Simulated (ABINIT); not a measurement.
# Quasiparticle gap of KF (Pm-3m) in ABINIT

How does a plane-wave GW calculation on KF (Pm-3m) run from the first input to the gap?

Calculated with ABINIT 10.8.3; LDA and many-body steps on it, plane waves.

## 1. Set-up

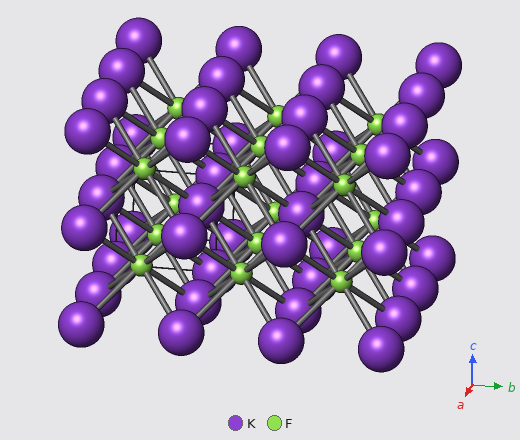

The starting structure, seen slightly off an axis (potassium purple, fluorine green). 3×3×2 cells are drawn. Some periodic images of atoms are drawn too.

The cell and positions are those that the Materials Project relaxed with its own functionals (PBE, PBE+U or r2SCAN), kept fixed. This is not the form that KF usually takes at ambient conditions.

## 2. Ground state

This step: ABINIT 10.8.3; DFT, LDA, plane waves, norm-conserving pseudopotentials.

The ground-state density comes first.

File run.abi:

```
acell 3*1.0 Angstrom
rprim 
  3.258955000000 0.000000000000 0.000000000000
  0.000000000000 3.258955000000 0.000000000000
  0.000000000000 0.000000000000 3.258955000000
ntypat 2
znucl 19 9
natom 2
typat 1 2
xred 
  0.000000000000 0.000000000000 0.000000000000
  0.500000000000 0.500000000000 0.500000000000
pp_dirpath "pseudos"
pseudos "K.upf, F.upf"
ecut 36
ngkpt 6 6 6
nshiftk 1
shiftk 0 0 0
kptopt 1
chksymbreak 0
nband 13
occopt 1
tolvrs 1e-10
nstep 60
prtwf 0
optforces 0
optstress 0
indata_prefix "in"
outdata_prefix "out"
tmpdata_prefix "tmp"
```

Launch:

```bash
$ OMP_NUM_THREADS=1 mpirun -n 4 abinit run.abi > log
```

Numbers of over 12 decimals in the logs are rounded to 6 here.

Output:

```text
.Version 10.8.3 of ABINIT. v10.8.2 released Aug 2026.

 Symmetries : space group Pm -3 m (#221); Bravais cP (primitive cubic)
================================================================================
 Values of the parameters that define the memory need of the present run
     intxc =       0    ionmov =       0      iscf =       7    lmnmax =       6
     lnmax =       6     mgfft =      36  mpssoang =       3    mqgrid =    3001
     natom =       2  nloc_mem =       1    nspden =       1   nspinor =       1
    nsppol =       1      nsym =      48    n1xccc =    2501    ntypat =       2
    occopt =       1   xclevel =       1
-    mband =          13        mffmem =           1         mkmem =           5
       mpw =        2428          nfft =       46656          nkpt =          20
================================================================================
  Rough estimation (10% accuracy) of disk space for files :
================================================================================

--------------------------------------------------------------------------------
------------- Echo of variables that govern the present computation ------------
--------------------------------------------------------------------------------
 -outvars: echo values of preprocessed input variables --------
            acell      1.8897261259E+00  1.8897261259E+00  1.8897261259E+00 Bohr

      chksymbreak           0
             ecut      3.60000000E+01 Hartree
-          fftalg         312

              ixc       -1012
              kpt      0.00000000E+00  0.00000000E+00  0.00000000E+00
                       1.66666667E-01  0.00000000E+00  0.00000000E+00
                       3.33333333E-01  0.00000000E+00  0.00000000E+00
                       5.00000000E-01  0.00000000E+00  0.00000000E+00
                       1.66666667E-01  1.66666667E-01  0.00000000E+00
                       3.33333333E-01  1.66666667E-01  0.00000000E+00
                       5.00000000E-01  1.66666667E-01  0.00000000E+00
                       3.33333333E-01  3.33333333E-01  0.00000000E+00
                       5.00000000E-01  3.33333333E-01  0.00000000E+00
   [... 9 further rows ...]
                       5.00000000E-01  5.00000000E-01  3.33333333E-01
                       5.00000000E-01  5.00000000E-01  5.00000000E-01
         kptrlatt        6    0    0      0    6    0      0    0    6
          kptrlen      3.69511944E+01
P           mkmem           5
            natom           2
            nband          13
            ngfft          36      36      36
             nkpt          20
            nstep          60
             nsym          48
           ntypat           2
              occ      2.000000  2.000000  2.000000  2.000000  2.000000  2.000000
                       2.000000  2.000000  0.000000  0.000000  0.000000  0.000000
                       0.000000
        optforces           0
        optstress           0
            prtwf           0
            rprim      3.2589550000E+00  0.0000000000E+00  0.0000000000E+00
[...]
spgroup         221

           tolvrs      1.00000000E-10

             xred      0.0000000000E+00  0.0000000000E+00  0.0000000000E+00
[...]
znucl       19.00000    9.00000

================================================================================

 chkinp: Checking input parameters for consistency.

================================================================================
== DATASET  1 ==================================================================
-   mpi_nproc: 4, omp_nthreads: 1 (-1 if OMP is not activated)

--- !DatasetInfo
iteration_state: {dtset: 1, }
dimensions: {natom: 2, nkpt: 20, mband: 13, nsppol: 1, nspinor: 1, nspden: 1, mpw: 2428, }
cutoff_energies: {ecut:  36.0, pawecutdg:  -1.0, }
electrons: {nelect:   1.60000000E+01, charge:   0.00000000E+00, occopt:   1.00000000E+00, tsmear:   1.00000000E-02, }

 Real(R)+Recip(G) space primitive vectors, cartesian coordinates (Bohr,Bohr^-1):
 R(1)=  6.1585324  0.0000000  0.0000000  G(1)=  0.1623763  0.0000000  0.0000000
 R(2)=  0.0000000  6.1585324  0.0000000  G(2)=  0.0000000  0.1623763  0.0000000
 R(3)=  0.0000000  0.0000000  6.1585324  G(3)=  0.0000000  0.0000000  0.1623763
 Unit cell volume ucvol=  2.3357787E+02 bohr^3
 Angles (23,13,12)=  9.00000000E+01  9.00000000E+01  9.00000000E+01 degrees

 getcut: wavevector=  0.0000  0.0000  0.0000  ngfft=  36  36  36
         ecut(hartree)=     36.000   => boxcut(ratio)=   2.16426

--- Pseudopotential description ------------------------------------------------
- K Generated using ONCVPSP code by D. R. Hamann
- 19.00000   9.00000  180309                  znucl, zion, pspdat
12 -1012 2 -1 2170                            pspcod,pspxc,lmax,lloc,mmax
     nproj     2     2     2
  pspatm : epsatm=    8.21740868
         --- l  ekb(1:nproj) -->
[...]
pspatm: atomic psp has been read  and splines computed

- F Generated using ONCVPSP code by D. R. Hamann
-  9.00000   7.00000  201202                  znucl, zion, pspdat
12 -1012 2 -1 824                             pspcod,pspxc,lmax,lloc,mmax
     nproj     2     2     1
  pspatm : epsatm=    4.94580260
         --- l  ekb(1:nproj) -->
[...]
1   -4.029087   -1.312559
             2   -2.364936
 pspatm: atomic psp has been read  and splines computed

   2.10611380E+02                                ecore*ucvol(ha*bohr**3)
--------------------------------------------------------------------------------

_setup2: Arith. and geom. avg. npw (full set) are    2412.125    2412.101

================================================================================

--- !BeginCycle
iteration_state: {dtset: 1, }
solver: {iscf: 7, nstep: 60, nline: 4, wfoptalg: 0, }
tolerances: {tolvrs: 1.00E-10, }

     iter   Etot(hartree)      deltaE(h)  residm     vres2
 ETOT  1  -54.510772180471    -5.451E+01 6.656E-02 3.481E+02
 ETOT  2  -54.499119084393     1.165E-02 1.102E-02 2.834E+02
 ETOT  3  -54.601840114980    -1.027E-01 3.822E-03 2.450E+01
 ETOT  4  -54.608085040051    -6.245E-03 7.468E-04 7.691E-02
 ETOT  5  -54.608094321271    -9.281E-06 6.770E-04 1.259E-02
 ETOT  6  -54.608097694258    -3.373E-06 3.981E-04 6.886E-04
 ETOT  7  -54.608097838667    -1.444E-07 2.994E-04 7.391E-07
 ETOT  8  -54.608097838743    -7.549E-11 3.553E-04 1.361E-07
 ETOT  9  -54.608097838766    -2.316E-11 2.493E-04 5.887E-11

 At SCF step    9       vres2   =  5.89E-11 < tolvrs=  1.00E-10 =>converged.

--- !ResultsGS
iteration_state: {dtset: 1, }
comment   : Summary of ground state results
lattice_vectors:
- [  6.1585324,   0.0000000,   0.0000000, ]
- [  0.0000000,   6.1585324,   0.0000000, ]
- [  0.0000000,   0.0000000,   6.1585324, ]
lattice_lengths: [   6.15853,    6.15853,    6.15853, ]
lattice_angles: [ 90.000,  90.000,  90.000, ] # degrees, (23, 13, 12)
lattice_volume:   2.3357787E+02
convergence: {deltae: -2.316E-11, res2:  5.887E-11, residm:  2.493E-04, diffor:  0.000E+00, }
etotal    :  -5.46080978E+01
entropy   :   0.00000000E+00
fermie    :   2.82244235E-02
cartesian_stress_tensor: null
pressure_GPa: null
xred      :
- [  0.0000E+00,   0.0000E+00,   0.0000E+00,  K]
- [  5.0000E-01,   5.0000E-01,   5.0000E-01,  F]
cartesian_forces: null
force_length_stats: {min: null, max: null, mean: null, }

 Integrated electronic density in atomic spheres:
 ------------------------------------------------
 Atom  Sphere_radius  Integrated_density
    1        2.00000          6.90430013
    2        2.00000          6.95974109
================================================================================

 ----iterations are completed or convergence reached----

 Mean square residual over all n,k,spin=   23.438E-07; max=  24.930E-05
 reduced coordinates (array xred) for    2 atoms
       0.000000000000      0.000000000000      0.000000000000
       0.500000000000      0.500000000000      0.500000000000
 rms dE/dt=  0.0000E+00; max dE/dt=  0.0000E+00; dE/dt below (all hartree)
    1       0.000000000000      0.000000000000      0.000000000000
    2       0.000000000000      0.000000000000      0.000000000000

 cartesian coordinates (angstrom) at end:
    1      0.000000     0.000000     0.000000
    2      1.629477     1.629477     1.629477
 length scales=  1.889726125908  1.889726125908  1.889726125908 bohr
              =  1.000000000000  1.000000000000  1.000000000000 angstroms
 prteigrs : about to open file out_EIG
 Fermi (or HOMO) energy (hartree) =   0.02822   Average Vxc (hartree)=  -0.36138
 Eigenvalues (hartree) for nkpt=  20  k points:
 kpt#   1, nband= 13, wtk=  0.00463, kpt=  0.0000  0.0000  0.0000 (reduced coord)
  -0.94696   -0.64940   -0.32977   -0.32977   -0.32977    0.02636    0.02636    0.02636
   0.24640    0.32642    0.32642    0.53178    0.53178
 prteigrs : prtvol=0 or 1, do not print more k-points.

--- !EnergyTerms
iteration_state     : {dtset: 1, }
comment             : Components of total free energy in Hartree
kinetic             :  2.63630953991871E+01
hartree             :  1.25953565319094E+01
xc                  : -1.16513287972713E+01
Ewald energy        : -3.81497224929785E+01
psp_core            :  9.01675234482458E-01
local_psp           : -4.62704275724916E+01
non_local_psp       :  1.60325385839648E+00
total_energy        : -5.46080978387660E+01
total_energy_eV     : -1.48596204244898E+03
band_energy         : -5.16768754494053E+00

== END DATASET(S) ==============================================================
================================================================================

 -outvars: echo values of variables after computation  --------
           etotal     -5.4608097839E+01
            nband          13
             nkpt          20
          spgroup         221
 [... the other variables as echoed above ...]

 Calculation completed.
```

Run time: 7 s. Hardware: 4 MPI ranks of Arm Neoverse V1, shared host; peak memory 0.27 GiB; 27 s of CPU time.

Numbers from this step:

- total energy: -1485.9620 eV
- gap: 5.937 eV
- k of the valence top: 0.5, 0.5, 0
- k of the conduction bottom: 0, 0, 0
- least direct gap: 5.988 eV

The gap is indirect, with the least direct gap 0.05 eV higher.

## 3. Bands along the symmetry lines

Levels along a band path, at the cheap level, show where the edges lie and whether the meshes to come will hold them.

File run.abi:

```
acell 3*1.0 Angstrom
rprim 
  3.258955000000 0.000000000000 0.000000000000
  0.000000000000 3.258955000000 0.000000000000
  0.000000000000 0.000000000000 3.258955000000
ntypat 2
znucl 19 9
natom 2
typat 1 2
xred 
  0.000000000000 0.000000000000 0.000000000000
  0.500000000000 0.500000000000 0.500000000000
pp_dirpath "pseudos"
pseudos "K.upf, F.upf"
ecut 36
iscf -2
irdden 1
kptopt 0
nkpt 50
kpt 
  0.00000000 0.00000000 0.00000000
  0.00000000 0.06250000 0.00000000
  0.00000000 0.12500000 0.00000000
  0.00000000 0.18750000 0.00000000
  0.00000000 0.25000000 0.00000000
  0.00000000 0.31250000 0.00000000
  0.00000000 0.37500000 0.00000000
  0.00000000 0.43750000 0.00000000
  0.00000000 0.50000000 0.00000000
  0.06250000 0.50000000 0.00000000
  0.12500000 0.50000000 0.00000000
  0.18750000 0.50000000 0.00000000
  0.25000000 0.50000000 0.00000000
  0.31250000 0.50000000 0.00000000
  0.37500000 0.50000000 0.00000000
  0.43750000 0.50000000 0.00000000
  0.50000000 0.50000000 0.00000000
  0.43750000 0.43750000 0.00000000
  0.37500000 0.37500000 0.00000000
  0.31250000 0.31250000 0.00000000
  0.25000000 0.25000000 0.00000000
  0.18750000 0.18750000 0.00000000
  0.12500000 0.12500000 0.00000000
  0.06250000 0.06250000 0.00000000
  0.00000000 0.00000000 0.00000000
  0.06250000 0.06250000 0.06250000
  0.12500000 0.12500000 0.12500000
  0.18750000 0.18750000 0.18750000
  0.25000000 0.25000000 0.25000000
  0.31250000 0.31250000 0.31250000
  0.37500000 0.37500000 0.37500000
  0.43750000 0.43750000 0.43750000
  0.50000000 0.50000000 0.50000000
  0.43750000 0.50000000 0.43750000
  0.37500000 0.50000000 0.37500000
  0.31250000 0.50000000 0.31250000
  0.25000000 0.50000000 0.25000000
  0.18750000 0.50000000 0.18750000
  0.12500000 0.50000000 0.12500000
  0.06250000 0.50000000 0.06250000
  0.00000000 0.50000000 0.00000000
  0.50000000 0.50000000 0.50000000
  0.50000000 0.50000000 0.43750000
  0.50000000 0.50000000 0.37500000
  0.50000000 0.50000000 0.31250000
  0.50000000 0.50000000 0.25000000
  0.50000000 0.50000000 0.18750000
  0.50000000 0.50000000 0.12500000
  0.50000000 0.50000000 0.06250000
  0.50000000 0.50000000 0.00000000
istwfk *1
nband 15
nbdbuf 2
tolwfr 1e-08
nstep 40
prtwf 0
prtvol 0
indata_prefix "in"
outdata_prefix "out"
tmpdata_prefix "tmp"
```

Output:

```text
.Version 10.8.3 of ABINIT. v10.8.2 released Aug 2026.

 Symmetries : space group Pm -3 m (#221); Bravais cP (primitive cubic)
[... echo of the input left out ...]
== DATASET  1 ==================================================================
-   mpi_nproc: 4, omp_nthreads: 1 (-1 if OMP is not activated)

--- !DatasetInfo
iteration_state: {dtset: 1, }
dimensions: {natom: 2, nkpt: 50, mband: 15, nsppol: 1, nspinor: 1, nspden: 1, mpw: 2469, }
cutoff_energies: {ecut:  36.0, pawecutdg:  -1.0, }
electrons: {nelect:   1.60000000E+01, charge:   0.00000000E+00, occopt:   1.00000000E+00, tsmear:   1.00000000E-02, }

 Real(R)+Recip(G) space primitive vectors, cartesian coordinates (Bohr,Bohr^-1):
 R(1)=  6.1585324  0.0000000  0.0000000  G(1)=  0.1623763  0.0000000  0.0000000
 R(2)=  0.0000000  6.1585324  0.0000000  G(2)=  0.0000000  0.1623763  0.0000000
 R(3)=  0.0000000  0.0000000  6.1585324  G(3)=  0.0000000  0.0000000  0.1623763
 Unit cell volume ucvol=  2.3357787E+02 bohr^3
 Angles (23,13,12)=  9.00000000E+01  9.00000000E+01  9.00000000E+01 degrees

 getcut: wavevector=  0.0000  0.0000  0.0000  ngfft=  36  36  36
         ecut(hartree)=     36.000   => boxcut(ratio)=   2.16426

--- Pseudopotential description ------------------------------------------------
- K Generated using ONCVPSP code by D. R. Hamann
- 19.00000   9.00000  180309                  znucl, zion, pspdat
12 -1012 2 -1 2170                            pspcod,pspxc,lmax,lloc,mmax
     nproj     2     2     2
  pspatm : epsatm=    8.21740868
         --- l  ekb(1:nproj) -->
             0   10.940065    0.829722
             1    4.437415    0.568178
             2   -3.386874   -1.066382
 pspatm: atomic psp has been read  and splines computed

- F Generated using ONCVPSP code by D. R. Hamann
-  9.00000   7.00000  201202                  znucl, zion, pspdat
12 -1012 2 -1 824                             pspcod,pspxc,lmax,lloc,mmax
     nproj     2     2     1
  pspatm : epsatm=    4.94580260
         --- l  ekb(1:nproj) -->
[...]
2   -2.364936
 pspatm: atomic psp has been read  and splines computed

--------------------------------------------------------------------------------

================================================================================
 prteigrs : about to open file out_EIG
 Non-SCF case, kpt    1 (  0.00000  0.00000  0.00000), residuals and eigenvalues=
  3.00E-09  3.39E-09  3.11E-09  5.07E-09  6.63E-09  3.56E-09  3.82E-09  8.62E-09
  8.69E-09  3.30E-09  8.30E-09  5.03E-09  5.12E-09  3.55E-09  1.34E-04
 -9.4696E-01 -6.4940E-01 -3.2977E-01 -3.2977E-01 -3.2977E-01  2.6363E-02
  2.6363E-02  2.6363E-02  2.4640E-01  3.2642E-01  3.2642E-01  5.3178E-01
[...]
Non-SCF case, kpt    2 (  0.00000  0.06250  0.00000), residuals and eigenvalues=
  5.17E-09  4.69E-09  4.66E-09  2.40E-09  3.44E-09  7.17E-09  2.98E-09  4.47E-09
[...]
5.23E-09  6.18E-09  1.72E-09  3.30E-09  5.07E-09  7.80E-09  5.59E-09  5.64E-09
  7.75E-09  4.18E-09  3.50E-09  3.08E-09  3.11E-09  7.01E-09  2.73E-04
[...]
Non-SCF case, kpt   49 (  0.50000  0.50000  0.06250), residuals and eigenvalues=
[...]
Non-SCF case, kpt   50 (  0.50000  0.50000  0.00000), residuals and eigenvalues=
[...]
-9.3794E-01 -6.4594E-01 -3.5989E-01 -3.5989E-01 -3.2227E-01  5.3615E-03
  5.3615E-03  2.8224E-02  3.3296E-01  3.5008E-01  4.6014E-01  4.6014E-01
[...]
--- !ResultsGS
iteration_state: {dtset: 1, }
comment   : Summary of ground state results
lattice_vectors:
- [  6.1585324,   0.0000000,   0.0000000, ]
- [  0.0000000,   6.1585324,   0.0000000, ]
- [  0.0000000,   0.0000000,   6.1585324, ]
lattice_lengths: [   6.15853,    6.15853,    6.15853, ]
lattice_angles: [ 90.000,  90.000,  90.000, ] # degrees, (23, 13, 12)
lattice_volume:   2.3357787E+02
convergence: {deltae:  0.000E+00, res2:  0.000E+00, residm:  9.968E-09, diffor:  0.000E+00, }
etotal    :  -5.46080978E+01
entropy   :   0.00000000E+00
fermie    :   2.82244235E-02
cartesian_stress_tensor: null
pressure_GPa: null
xred      :
- [  0.0000E+00,   0.0000E+00,   0.0000E+00,  K]
- [  5.0000E-01,   5.0000E-01,   5.0000E-01,  F]
cartesian_forces: null
force_length_stats: {min: null, max: null, mean: null, }

 Integrated electronic density in atomic spheres:
 ------------------------------------------------
 Atom  Sphere_radius  Integrated_density
[...]
================================================================================

 ----iterations are completed or convergence reached----

 Mean square residual over all n,k,spin=   51.771E-10; max=  99.685E-10
 reduced coordinates (array xred) for    2 atoms
       0.000000000000      0.000000000000      0.000000000000
       0.500000000000      0.500000000000      0.500000000000

 cartesian coordinates (angstrom) at end:
    1      0.000000     0.000000     0.000000
    2      1.629477     1.629477     1.629477
 length scales=  1.889726125908  1.889726125908  1.889726125908 bohr
              =  1.000000000000  1.000000000000  1.000000000000 angstroms
 prteigrs : about to open file out_EIG
 Eigenvalues (hartree) for nkpt=  50  k points:
 kpt#   1, nband= 15, wtk=  1.00000, kpt=  0.0000  0.0000  0.0000 (reduced coord)
[...]
kpt#   2, nband= 15, wtk=  1.00000, kpt=  0.0000  0.0625  0.0000 (reduced coord)
[...]
kpt#   3, nband= 15, wtk=  1.00000, kpt=  0.0000  0.1250  0.0000 (reduced coord)
[...]
kpt#  49, nband= 15, wtk=  1.00000, kpt=  0.5000  0.5000  0.0625 (reduced coord)
  -0.93780   -0.64583   -0.35960   -0.35960   -0.32349    0.00475    0.00475    0.02648
   0.33582    0.35494    0.45649    0.45649    0.53997    0.53997    0.58572
 kpt#  50, nband= 15, wtk=  1.00000, kpt=  0.5000  0.5000  0.0000 (reduced coord)
  -0.93794   -0.64594   -0.35989   -0.35989   -0.32227    0.00536    0.00536    0.02822
   0.33296    0.35008    0.46014    0.46014    0.53702    0.53702    0.58551

== END DATASET(S) ==============================================================
================================================================================

 -outvars: echo values of variables after computation  --------
            nband          15
             nkpt          50
          spgroup         221
 [... the other variables as echoed above ...]

 Calculation completed.
```

Wall time 8.9 s (4 MPI ranks); peak memory 0.26 GiB; 35 s of CPU time.

Numbers from this step:

```yaml
gap: 5.937 eV
k_of_the_valence_top: 0.5, 0.5, 0
k_of_the_conduction_bottom: 0, 0, 0
least_direct_gap: 5.988 eV
```

The gap is 5.937 eV, as in the run before at this level.

The electronic bands at the labelled points (eV, zero at the top of the highest filled band; v1 is the highest filled band, c1 the lowest empty one):

```csv
point,v4,v3,v2,v1,c1,c2,c3,c4
Γ,-9.74,-0.05,-0.05,-0.05,5.94,8.11,8.11,13.70
X,-9.62,-1.27,-0.17,-0.17,9.11,9.15,10.56,12.30
M,-9.54,-0.62,-0.62,0.00,8.29,8.76,11.75,11.75
Γ,-9.74,-0.05,-0.05,-0.05,5.94,8.11,8.11,13.70
R,-10.35,-1.07,-1.07,-1.07,10.28,10.28,10.28,14.77
X,-9.62,-1.27,-0.17,-0.17,9.11,9.15,10.56,12.30
jump to R,-10.35,-1.07,-1.07,-1.07,10.28,10.28,10.28,14.77
M,-9.54,-0.62,-0.62,0.00,8.29,8.76,11.75,11.75
```

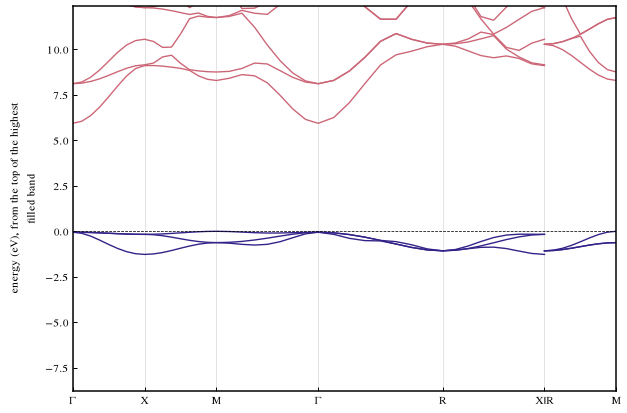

Electronic bands along the path; lines of filled and empty bands in two colours.

(Part 1 of 2 ends here.)

[Paths, hosts, dates, memory and timing lines, banners, echoed tables and standing remarks are left out of the program output.]

[Logs are printed without paths, hosts, clocks, repeated set-up lines and the standing remarks that a program may print on its own settings, such as how far it seeks lower states.]

[Runs of the session that timed out or met a known fault of the program may be left out.]

[Hosts, paths, dates, database ids (printed as entryN), source tags and the programs' standing remarks are cut or masked in the printed files.]

[G0W0 gaps are taken among the corrected bands and points alone; a level outside them can change the order at an edge.]

[Where the unnamed code stands beside ABINIT at settings called matched, ABINIT's density can come from a denser mesh and the files from another edition; pairs whose starting gaps differed by over 0.03 eV were left out, so agreement reads better than it is.]
